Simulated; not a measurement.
# CrWO4: parallel and opposed starts

Does CrWO4 prefer parallel or opposed moments?

Method: PBEsol with U = 3.5 eV on Cr d; plane-wave spin-polarised DFT, collinear, default PAW files, self-consistent single point.

## 1. The structure

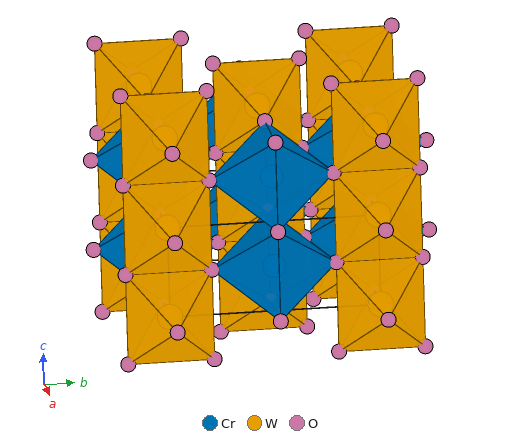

The cell as given, slightly off an axis (chromium blue, tungsten orange, oxygen pink). 1×1×2 cells are drawn. This picture shows the conventional cell, with its axes. Some periodic images of atoms are drawn too.

## 2. Start 1: ferro +

The density is converged from the given moments; the state reached depends on that start.

All moments start parallel, the simplest order.

Input file input.yaml:

```yaml
crystal:
  lattice:
    - [3.236317236, -3.3540971171, 0.0]
    - [3.236317236, 3.3540971171, 0.0]
    - [0.0, 0.0, 2.9235175399]
  atoms:
    - { symbol: Cr, position: [0.5, 0.5, 0.5], spin: 3.0 }
    - { symbol: W, position: [0.0, 0.0, 0.0] }
    - { symbol: O, position: [0.79530282, 0.20469717, 0.5] }
    - { symbol: O, position: [0.20469717, 0.79530282, 0.5] }
    - { symbol: O, position: [0.70493355, 0.70493355, 0.0] }
    - { symbol: O, position: [0.29506645, 0.29506645, 0.0] }
magnetization:
  spin_polarized: true
kpoints:
  mp_grid: { grid: [6, 6, 10] }
hamiltonian:
  xc: pbesol
  hubbard:
    sites: [{ species: Cr, l: d, u_eff: 3.5 }]
    projectors: ortho-atomic
scf:
  occupations: { method: fermi_dirac, width: 0.1 }
checkpoint:
  write: ground.run
  compress: false
  write_wavefunctions: false
  write_every: 100000
```

On the command line:

```
dft run input.yaml --threads 4 --pin off --max-ram 8192MiB --backend cpu --events-out ev --progress --plain --runs-dir out
```

Numbers of over 12 decimals in the logs are rounded to 6 here.

Log:

```text
Engine: dft, aarch64-unknown-linux-gnu
Pseudopotentials: kind: paw
Pseudopotential: Cr, paw, valence charge 14, recommended cutoff 420 eV (normal), Cr.paw
Pseudopotential: W, paw, valence charge 14, recommended cutoff 420 eV (normal), W.paw
Pseudopotential: O, paw, valence charge 6, recommended cutoff 420 eV (normal), O.paw
Functional definition: PBEsol
  exchange = pbesol_x
  correlation = pbesol_c
Crystal: 6 atoms, lattice volume = 63.469 Å³
Basis set: ecut = 420 eV, 1241 PW (Γ)
Bands: 34, of which v1, the nominal top of the filled ones, is band 26 counted from 1 (25 counted from 0)
Symmetry: 8 space group operations
Space group: Cmmm (ITA 65), of the structure as read, at distance tolerance 4.0e-5 Å
Magnetic group: BNS 65.481 (UNI 579), of the structure as read, at distance tolerance 4.0e-5 Å
k-points: 78 of 360
Non-local potential: Cr, projectors of the file, l = 0: 3, l = 1: 2, l = 2: 3, l = 3: 1
Non-local potential: W, projectors of the file, l = 0: 3, l = 1: 2, l = 2: 2, l = 3: 1
Non-local potential: O, projectors of the file, l = 0: 2, l = 1: 2, l = 2: 1
PAW form: soft (Blöchl's): semilocal exchange-correlation on the pseudo side does not see the compensation charge
PAW frozen core: Cr, regenerated for the run's functional, and the local potential with it (the file was generated under x = pbe(κ = 0.804, μ = 0.219515), c = pbe(β = 0.066725))
PAW frozen core: W, regenerated for the run's functional, and the local potential with it (the file was generated under x = pbe(κ = 0.804, μ = 0.219515), c = pbe(β = 0.066725))
PAW frozen core: O, regenerated for the run's functional, and the local potential with it (the file was generated under x = pbe(κ = 0.804, μ = 0.219515), c = pbe(β = 0.066725))
PAW one-centre angular grid: Cr, 590 points (default); XC on 64 Gauss nodes
PAW one-centre angular grid: W, 590 points (default); XC on 64 Gauss nodes
PAW one-centre angular grid: O, 110 points (default); XC on 64 Gauss nodes
Initial density: superposition of atomic densities (chi_scale 0.1, normalization cell, long waves kept (reshape's long-wave potential 0.05 eV rms))
Starting moments: Σ|m| = 3 μB on 1 of 6 sites
Initial wavefunctions: pseudopotential atomic-orbital guess
Functional: x = pbesol(κ = 0.804, μ = 0.123457), c = pbesol(β = 0.046)
SCF iter   1: F=—  HF=-15851.261005 eV  |F-HF|=—  |Δ(HF+E_count)|=         —  Δρ=9.34e-2 (↑9.34e-2 ↓5.70e-2)  dr2=2.36e1  dr2_m=7.29e-1  M=4.000 μB ∫|m|=4.085 μB  β_m=1.00  ethr=3.10e-3  ⟨swp⟩=5.8  Hψ=21057  notcnv=0  defer=9
preconditioner: auto → Kerker (q_TF=auto, 2.639 Å⁻¹)  [metal: Δε(μ)=0.011 eV  Ē_g=11.800 eV  σ=0.100 eV  W_gap=0.03  n_scr=18 (ndim 8)  ℏωp=28.0 eV  f_vac=0.000  D(μ)=2.38/eV (n_scr^D=18)]
spin=Collinear: Kerker preconditioning applied to the charge; magnetization (m = ρ↑ − ρ↓) channel mixes plain (no charge-response kernel on spin).
SCF iter   2: F=—  HF=-15848.723478 eV  |F-HF|=—  |Δ(HF+E_count)|=    2.54e0  Δρ=3.47e-2 (↑3.10e-2 ↓3.47e-2)  dr2=3.89e0  dr2_m=1.48e-1  M=3.565 μB ∫|m|=3.854 μB  β_m=0.30  ethr=3.10e-3  ⟨swp⟩=2.8  Hψ=11642  notcnv=0  defer=162
SCF iter   3: F=—  HF=-15848.678300 eV  |F-HF|=—  |Δ(HF+E_count)|=   4.52e-2  Δρ=3.26e-2 (↑3.26e-2 ↓1.96e-2)  dr2=5.25e-1  dr2_m=2.33e-1  M=3.359 μB ∫|m|=3.708 μB  β_m=0.30  ethr=3.10e-3  ⟨swp⟩=2.6  Hψ=8007  notcnv=0  defer=120
SCF iter   4: F=—  HF=-15848.909192 eV  |F-HF|=—  |Δ(HF+E_count)|=   2.31e-1  Δρ=1.82e-2 (↑1.82e-2 ↓1.33e-2)  dr2=1.11e-1  dr2_m=1.08e-1  M=3.338 μB ∫|m|=3.689 μB  β_m=0.30  ethr=1.01e-3  ⟨swp⟩=2.1  Hψ=10861  notcnv=0  defer=118
SCF iter   5: F=—  HF=-15849.048060 eV  |F-HF|=—  |Δ(HF+E_count)|=   1.39e-1  Δρ=1.13e-2 (↑1.13e-2 ↓1.03e-2)  dr2=2.15e-2  dr2_m=6.33e-2  M=3.313 μB ∫|m|=3.651 μB  β_m=0.30  ethr=2.13e-4  ⟨swp⟩=2.1  Hψ=9269  notcnv=0  defer=118
SCF iter   6: F=—  HF=-15849.126165 eV  |F-HF|=—  |Δ(HF+E_count)|=   7.81e-2  Δρ=9.92e-3 (↑9.92e-3 ↓7.81e-3)  dr2=1.94e-2  dr2_m=4.24e-2  M=3.294 μB ∫|m|=3.618 μB  β_m=0.30  ethr=4.14e-5  ⟨swp⟩=2.0  Hψ=5884  notcnv=0  defer=118
SCF iter   7: F=—  HF=-15849.175803 eV  |F-HF|=—  |Δ(HF+E_count)|=   4.96e-2  Δρ=7.85e-3 (↑2.98e-3 ↓7.85e-3)  dr2=3.22e-2  dr2_m=1.33e-2  M=3.306 μB ∫|m|=3.621 μB  β_m=1.00  ethr=3.72e-5  ⟨swp⟩=2.0  Hψ=10118  notcnv=0  defer=118
SCF iter   8: F=—  HF=-15849.199421 eV  |F-HF|=—  |Δ(HF+E_count)|=   2.36e-2  Δρ=2.06e-3 (↑2.06e-3 ↓1.56e-3)  dr2=1.06e-3  dr2_m=1.76e-3  M=3.278 μB ∫|m|=3.581 μB  β_m=0.30  ethr=3.72e-5  ⟨swp⟩=2.0  Hψ=10538  notcnv=0  defer=118
SCF iter   9: F=—  HF=-15849.213231 eV  |F-HF|=—  |Δ(HF+E_count)|=   1.38e-2  Δρ=1.94e-3 (↑1.94e-3 ↓1.38e-3)  dr2=4.61e-4  dr2_m=1.57e-3  M=3.272 μB ∫|m|=3.563 μB  β_m=0.30  ethr=2.04e-6  ⟨swp⟩=2.0  Hψ=9000  notcnv=0  defer=118
Mixer restart at iter 9: flushing history
spin-set hold released at iteration 9 (site moments contracting): the magnetisation degrees of freedom join the quasi-Newton model from the next iteration; the mixer history was flushed
SCF iter  10: F=—  HF=-15849.221231 eV  |F-HF|=—  |Δ(HF+E_count)|=   8.00e-3  Δρ=2.15e-3 (↑2.15e-3 ↓1.21e-3)  dr2=1.18e-3  dr2_m=1.59e-3  M=3.264 μB ∫|m|=3.546 μB  β_m=0.56  ethr=8.87e-7  ⟨swp⟩=2.0  Hψ=7081  notcnv=0  defer=118
SCF iter  11: F=—  HF=-15849.233025 eV  |F-HF|=—  |Δ(HF+E_count)|=   1.18e-2  Δρ=9.49e-4 (↑5.66e-4 ↓9.49e-4)  dr2=3.70e-4  dr2_m=1.97e-4  M=3.245 μB ∫|m|=3.493 μB  β_m=0.63  ethr=8.87e-7  ⟨swp⟩=2.6  Hψ=10404  notcnv=0  defer=118
SCF iter  12: F=—  HF=-15849.233216 eV  |F-HF|=—  |Δ(HF+E_count)|=   1.92e-4  Δρ=7.13e-4 (↑7.13e-4 ↓3.23e-4)  dr2=3.12e-4  dr2_m=1.40e-4  M=3.240 μB ∫|m|=3.479 μB  β_m=0.70  ethr=7.12e-7  ⟨swp⟩=2.0  Hψ=9054  notcnv=0  defer=118
SCF iter  13: F=—  HF=-15849.233251 eV  |F-HF|=—  |Δ(HF+E_count)|=   3.43e-5  Δρ=2.23e-4 (↑1.09e-4 ↓2.23e-4)  dr2=2.31e-5  dr2_m=1.32e-5  M=3.239 μB ∫|m|=3.473 μB  β_m=0.84  ethr=6.00e-7  ⟨swp⟩=2.0  Hψ=6454  notcnv=0  defer=118
SCF iter  14: F=—  HF=-15849.233260 eV  |F-HF|=—  |Δ(HF+E_count)|=   9.70e-6  Δρ=8.62e-5 (↑8.62e-5 ↓4.13e-5)  dr2=6.53e-6  dr2_m=6.69e-7  M=3.239 μB ∫|m|=3.470 μB  β_m=0.75  ethr=4.44e-8  ⟨swp⟩=2.3  Hψ=8316  notcnv=0  defer=118
SCF iter  15: F=—  HF=-15849.233259 eV  |F-HF|=—  |Δ(HF+E_count)|=   1.04e-6  Δρ=1.85e-5 (↑1.85e-5 ↓1.29e-5)  dr2=4.85e-7  dr2_m=6.51e-8  M=3.238 μB ∫|m|=3.469 μB  β_m=0.88  ethr=1.26e-8  ⟨swp⟩=2.1  Hψ=8861  notcnv=0  defer=118
SCF iter  16: F=—  HF=-15849.233260 eV  |F-HF|=—  |Δ(HF+E_count)|=   1.10e-7  Δρ=8.44e-6 (↑8.44e-6 ↓5.87e-6)  dr2=1.58e-7  dr2_m=4.70e-9  M=3.238 μB ∫|m|=3.469 μB  β_m=0.94  ethr=9.33e-10  ⟨swp⟩=1.9  Hψ=8092  notcnv=0  defer=118
SCF iter  17: F=-15849.233260 eV  HF=-15849.233260 eV  |F-HF|=3.77e-9  |Δ(HF+E_count)|=   4.68e-9  Δρ=2.63e-6 (↑2.63e-6 ↓2.04e-6)  dr2=9.91e-9  dr2_m=3.23e-10  M=3.238 μB ∫|m|=3.469 μB  ethr=1.92e-10  ⟨swp⟩=2.0  Hψ=9843  notcnv=0
SCF 1 converged in 17 iterations: F = -15849.233260 eV  dr2 = 9.91e-9
  greatest PAW one-centre occupation: 1.000 electrons in one spin orbital (limit 2), on the Cr atom at site 0 (counted from 0), in its partial waves of l = 0
SCF converged after 17 iterations
Magnetization: 3.2381 μB (27.6191 up, 24.3809 down)
Absolute magnetization: 3.4735 μB (∫|ρ↑−ρ↓|, with the PAW one-centre terms)
Spin contamination: 0.0486 ħ² per cell (⟨S²⟩ above its minimum at these occupations)
Per-site moments (μB) at R_I (Å): [(2.493344, 0.814229), (0.103128, 0.787816), (-0.015308, 0.817141), (-0.015308, 0.817141), (-0.023313, 0.787816), (-0.023313, 0.787816)]
Free energy (F): -15849.233260 eV
Harris-Foulkes:  -15849.233260 eV  (|F-HF|=3.77e-9)
Internal energy: -15849.195646 eV  (E = F + TS)
E sigma→0 (E₀):  -15849.214453 eV
Entropy (-TS):   -0.037613 eV (-6.269 meV/atom)
Fermi energy:    12.670299 eV
--- Per-component energies (eV) ---
  E_band       = -441.985363
  E_kinetic    = 1485.988578
  E_local      = -3831.349173  (includes V_loc(G=0)·N_el)
  E_nonlocal   = 276.375941
  E_hartree    = 1461.319179
  E_xc         = -691.378427
  E_vxc        = -785.037681  (∫ρ·V_xc dr)
  E_hubbard    = 1.883175  (on-site DFT+U / exact-exchange correction)
  E_vhub       = -3.801924  (the Hubbard potential's part of the band-sum identity)
  E_paw        = -10212.418608  (= ΣΔE_a)
  E_vpaw       = -506.809072  (= ΣTr[D̂ρ^β])
  E_aug_tail   = 0.010033  (compensation charges beyond the density's cutoff)
  E_ewald      = -4340.149288
  E_core_change = 0.522943  (= ΣΔE_core)
  E_smearing   = -0.037613  (= −TS)
  E_closure    = -0.000000  (closes the sum)
  Σ components = -15849.233260   (vs F -15849.233260, Δ=0.00e0)
Occupation matrices written to <dir>
```

Elapsed: 10 s, on 4 threads of Arm Neoverse V2, shared host; peak memory 0.39 GiB; 28 s of CPU time.

In the SCF lines HF is the Harris–Foulkes energy and dr2 the Hartree energy of the density residual, in eV; the loop may stop once dr2 is under the threshold and the program's other checks hold. Hψ counts applications of the Hamiltonian.

Site moment by atom:

| atom | site moment (μB) |
| --- | --- |
| Cr1 | 2.49 |
| W2 | 0.10 |
| O3 | -0.02 |
| O4 | -0.02 |
| O5 | -0.02 |
| O6 | -0.02 |

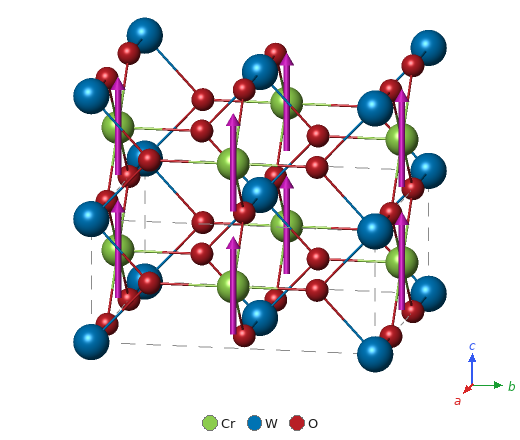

Site moment as arrows, the longest 2.49 μB. Up and down stand for the sign. Arrows give size and sign along the axis of quantisation, drawn up and down the page. 1×1×2 conventional cells are drawn. Some periodic images of atoms are drawn too.

The run ends ferromagnetic, with moments up to 2.49 μB.

## 3. Run 2 (antiferro q=(0,1/2,1/2) +−)

Wavevectors q are in fractions of the reciprocal vectors of the first cell as typed.

Opposed moments come next.

The shells start from the occupation matrices of the lowest run so far, in the hope that the orders share one orbital state.

This order needs a doubled cell of 12 atoms.

Input file input.yaml:

```yaml
crystal:
  lattice:
    - [3.236317236, -3.3540971171, 0.0]
    - [6.472634472, 6.7081942342, 0.0]
    - [3.236317236, 3.3540971171, 2.9235175399]
  atoms:
    - { symbol: Cr, position: [0.5, 0.0, 0.5], spin: 3.0 }
    - { symbol: Cr, position: [0.5, 0.5, 0.5], spin: -3.0 }
    - { symbol: W, position: [0.0, 0.0, 0.0] }
    - { symbol: W, position: [0.0, 0.5, 0.0] }
    - { symbol: O, position: [0.79530282, 0.852348585, 0.5] }
    - { symbol: O, position: [0.79530282, 0.352348585, 0.5] }
    - { symbol: O, position: [0.20469717, 0.14765141, 0.5] }
    - { symbol: O, position: [0.20469717, 0.64765141, 0.5] }
    - { symbol: O, position: [0.70493355, 0.352466775, 0.0] }
    - { symbol: O, position: [0.70493355, 0.852466775, 0.0] }
    - { symbol: O, position: [0.29506645, 0.147533225, 0.0] }
    - { symbol: O, position: [0.29506645, 0.647533225, 0.0] }
magnetization:
  spin_polarized: true
kpoints:
  mp_grid: { grid: [6, 6, 12] }
hamiltonian:
  xc: pbesol
  hubbard:
    occupation_matrices:
      a0_more:
        matrix:
          - [0.8267, 0.0, 0.0, -0.27, 0.0]
          - [0.0, 0.3536, 0.0, 0.0, 0.0]
          - [0.0, 0.0, 0.9745, 0.0, 0.0]
          - [-0.27, 0.0, 0.0, 0.5351, 0.0]
          - [0.0, 0.0, 0.0, 0.0, 0.9714]
      a0_less:
        matrix:
          - [0.1132, 0.0, 0.0, 0.0707, 0.0]
          - [0.0, 0.2213, 0.0, 0.0, 0.0]
          - [0.0, 0.0, 0.0752, 0.0, 0.0]
          - [0.0707, 0.0, 0.0, 0.1777, 0.0]
          - [0.0, 0.0, 0.0, 0.0, 0.0761]
    sites:
      - { site: 0, l: d, u_eff: 3.5, starting_ns: [{ spin: up, occupation_matrix: a0_more }, { spin: down, occupation_matrix: a0_less }] }
      - { site: 1, l: d, u_eff: 3.5, starting_ns: [{ spin: up, occupation_matrix: a0_less }, { spin: down, occupation_matrix: a0_more }] }
    projectors: ortho-atomic
scf:
  occupations: { method: fermi_dirac, width: 0.1 }
  lower_state_search: "off"
checkpoint:
  write: ground.run
  compress: false
  write_wavefunctions: false
  write_every: 100000
output:
  write_density: true
  write_potential: true
  elf: true
  volumetric_format: npy
```

Log:

```text
[...]
Crystal: 12 atoms, lattice volume = 126.938 Å³
Basis set: ecut = 420 eV, 2489 PW (Γ)
Bands: 67, of which v1, the nominal top of the filled ones, is band 52 counted from 1 (51 counted from 0)
Symmetry: 4 space group operations
[...]
k-points: 134 of 432
[...]
Starting moments: Σ|m| = 6 μB on 2 of 12 sites
Starting magnetic order: antiferromagnet; a translation exchanges its spin sublattices: spin-degenerate at every k-point
[...]
SCF iter   1: F=—  HF=-31702.563922 eV  |F-HF|=—  |Δ(HF+E_count)|=         —  Δρ=6.85e-2 (↑6.85e-2 ↓6.85e-2)  dr2=3.84e1  dr2_m=8.60e-1  M=0.000 μB ∫|m|=7.358 μB  β_m=1.00  ethr=3.10e-3  ⟨swp⟩=5.9  Hψ=31143  notcnv=0  defer=85
[...]
SCF iter  15: F=-31698.485610 eV  HF=-31698.485610 eV  |F-HF|=4.86e-8  |Δ(HF+E_count)|=   3.25e-8  Δρ=4.60e-6 (↑4.60e-6 ↓4.60e-6)  dr2=8.48e-8  dr2_m=7.75e-9  M=0.000 μB ∫|m|=6.473 μB  ethr=9.62e-11  ⟨swp⟩=8.5  Hψ=28401  notcnv=0
SCF 1 converged in 15 iterations: F = -31698.485610 eV  dr2 = 8.48e-8
[...]
SCF converged after 15 iterations
Magnetization: 0.0000 μB (52.0000 up, 52.0000 down)
Absolute magnetization: 6.4893 μB (∫|ρ↑−ρ↓|, with the PAW one-centre terms)
[...]
Per-site moments (μB) at R_I (Å): [(2.464776, 0.814229), (-2.464776, 0.814229), (1.3805107108286175e-16, 0.787816), (-1.4370785782345665e-16, 0.787816), (-0.025902, 0.817141), (0.025902, 0.817141), (-0.025902, 0.817141), (0.025902, 0.817141), (6.261458913309612e-17, 0.787816), (-8.995277204065404e-17, 0.787816), (-2.2319503237312172e-17, 0.787816), (8.993417361098917e-18, 0.787816)]
Free energy (F): -31698.485610 eV
[...]
Internal energy: -31698.403877 eV  (E = F + TS)
E sigma→0 (E₀):  -31698.444743 eV
Entropy (-TS):   -0.081733 eV (-6.811 meV/atom)
Fermi energy:    12.688190 eV
[...]
--- Specified on-site occupations, and those of the state reported ---
  electrons in the specified blocks: 8.6496 specified, 8.6544 found
  site 1 (l=d) ↓: largest change of an orbital's occupation 0.0155; electrons 3.6613 specified, 3.6440 found; spectral distance 0.0164
  site 0 (l=d) ↑: largest change of an orbital's occupation 0.0155; electrons 3.6613 specified, 3.6440 found; spectral distance 0.0164
[...]
--- Band table (eV; the first three rows and the last of 268) ---
  k-point 0 ↑: bands = [... 48 lower, 9.7005, 9.7531, 10.4783, 11.1787, 12.5930, 13.1203, 13.3761, 14.1724, ... 11 higher]
  k-point 1 ↑: bands = [... 48 lower, 9.9223, 10.0028, 10.4047, 11.4266, 12.7037, 13.1498, 13.4574, 14.2161, ... 11 higher]
  k-point 2 ↑: bands = [... 48 lower, 10.1626, 10.1722, 10.3491, 11.9106, 12.9828, 13.2431, 13.6423, 13.9746, ... 11 higher]
  k-point 133 ↓: bands = [... 48 lower, 9.8734, 10.1207, 10.6162, 11.5800, 13.1860, 13.2870, 13.3844, 14.4243, ... 11 higher]
Occupation matrices written to <dir>
```

Elapsed: 30 s, on 4 threads; peak memory 1.7 GiB; 2 min of CPU time.

Site moment by atom:

| atom | site moment (μB) |
| --- | --- |
| Cr1 | 2.46 |
| Cr2 | -2.46 |
| W3 | 0.00 |
| W4 | 0.00 |
| O5 | -0.03 |
| O6 | 0.03 |
| O7 | -0.03 |
| O8 | 0.03 |
| O9 | 0.00 |
| O10 | 0.00 |
| O11 | 0.00 |
| O12 | 0.00 |

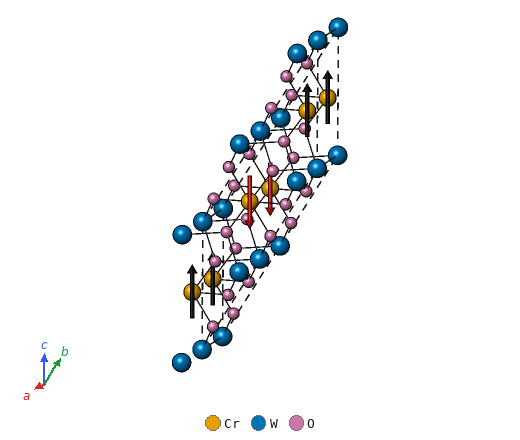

Site moment as arrows, the longest 2.46 μB. Up and down stand for the sign. Arrows give size and sign along the axis of quantisation, drawn up and down the page. The two directions have two colours. Bonds to atoms that aren't drawn are left out. 2×1×1 cells are drawn. Some periodic images of atoms are drawn too.

The run ends antiferromagnetic, with moments up to 2.46 μB, 1.59 meV an atom below the first run in free energy.

(Part 1 of 2 ends here.)

[Logs and program files are shortened in this print: banners, set-up blocks, solver, clock and traceback lines can be left out without a mark of their own.]

[Logs are printed without paths, hosts, clocks, repeated set-up lines and the standing remarks that a program may print on its own settings, such as how far it seeks lower states.]

[Hosts, paths, dates, database ids (printed as entryN), source tags and the programs' standing remarks are cut or masked in the printed files.]

[Where a cell is said to come from a database of computed structures, the database is the Materials Project.]
